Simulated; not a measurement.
System: KRb₂Au, space group P4/mmm (No. 123), 4 atoms in the cell.

```
K Rb Au
1.0
     5.97214    0.00000    0.00000
     0.00000    5.97214    0.00000
     0.00000    0.00000    5.56419
K Rb Au
1 2 1
Direct
  0.00000 0.00000 0.50000
  0.00000 0.50000 0.00000
  0.50000 0.00000 0.00000
  0.50000 0.50000 0.50000
```

Level of theory: DFT PBE, scalar-relativistic, plane waves, PAW, no spin polarisation, 8×8×8 k mesh, 420 eV cutoff, Gaussian smearing of 0.1 eV.

Predict the main features of the band structure and density of states. The path is Γ–X–M–Γ–Z–R–A–Z|X–R|M–A.

A metal: 2 bands cross the Fermi level along this path. The last band that the electron count would fill rises to 0.81 eV above the Fermi level at A, leaving holes there, and the next band dips to 0.35 eV below it at M, holding electrons: an overlap of 1.15 eV. At M the nearest levels lie 0.35 eV below and 0.29 eV above the Fermi level. The density of states at the Fermi level isn't well fixed here: it changes fast, and within 0.3 eV it runs from 0.82 to 2.4 per eV and cell.

The structure is an invented one, so it need not be a known or stable phase. Spin-orbit coupling is left out, which matters for Au.

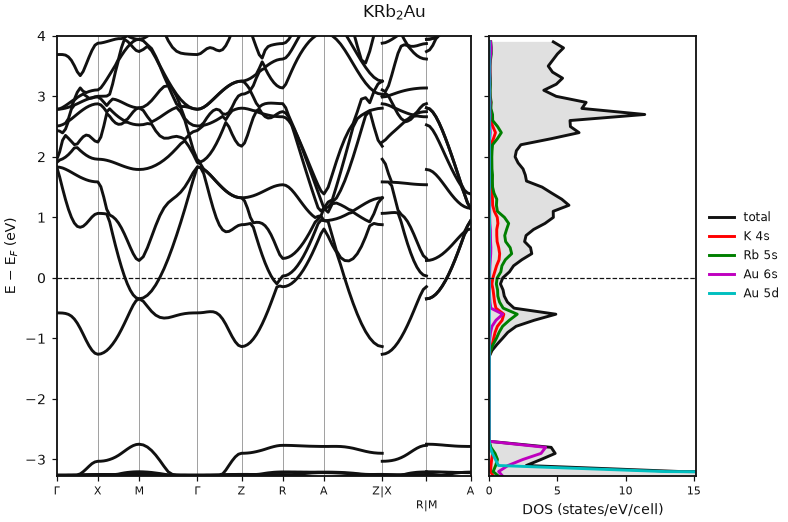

Band structure and density of states. Energies are counted from the Fermi level. The partial curves are projected on Löwdin-orthogonalised atomic shells; they sum to less than the total at higher energies, where shells without a projector contribute.

Time and hardware: the PBE single point behind this (4 atoms in its input) took 2.6 min (wall time) on one thread of Arm Neoverse N1, with a peak memory of 0.79 GiB. The command was `dft run input.yaml --threads 1 --pin off --max-ram 2560MiB --backend cpu --events-out ev --progress --plain --runs-dir out`. The host was shared with other jobs. The program was a development build.
